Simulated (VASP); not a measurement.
# Bands of MgTe along high-symmetry lines, by element

MgTe (space group P6₃mc, No. 186), with a = 4.520 Å and c = 7.330 Å. Computed with r²SCAN and spin–orbit coupling in VASP (a plane-wave cutoff of 350 eV and 6 × 6 × 4 k-points). The size of the dots shows how much of each state lies on each element, as shares of the weight projected on atoms.

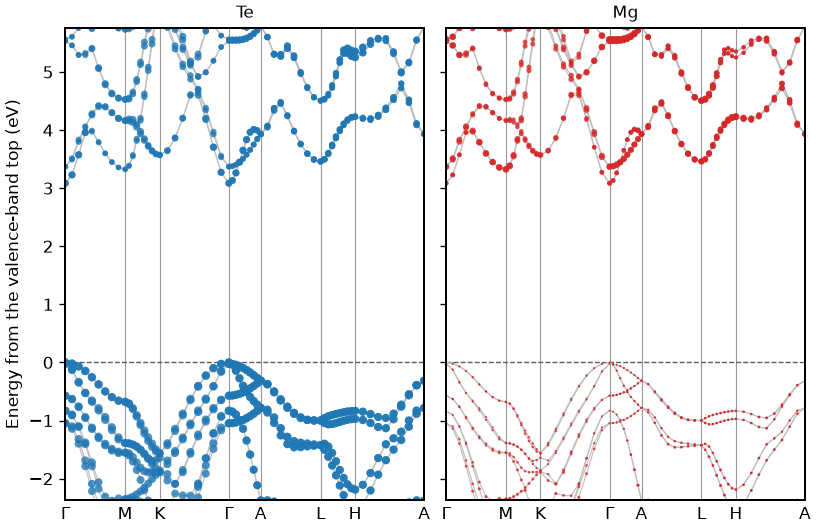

At the valence-band top, at Γ, 96 % of the weight lies on Te and 4 % on Mg. At the conduction-band bottom, at Γ, 67 % of the weight lies on Te and 33 % on Mg. Both band edges lie at Γ on this path. The smallest gap on the path, 3.09 eV, is a vertical one to within 0.01 eV.

The run (VASP, SCF and bands, r2SCAN, spin-orbit, MgTe, 4 atoms, k-mesh 6×6×4, cutoff 350 eV) took 2.7 min on 8 MPI ranks of Intel Xeon Platinum 8488C (Sapphire Rapids), shared host.
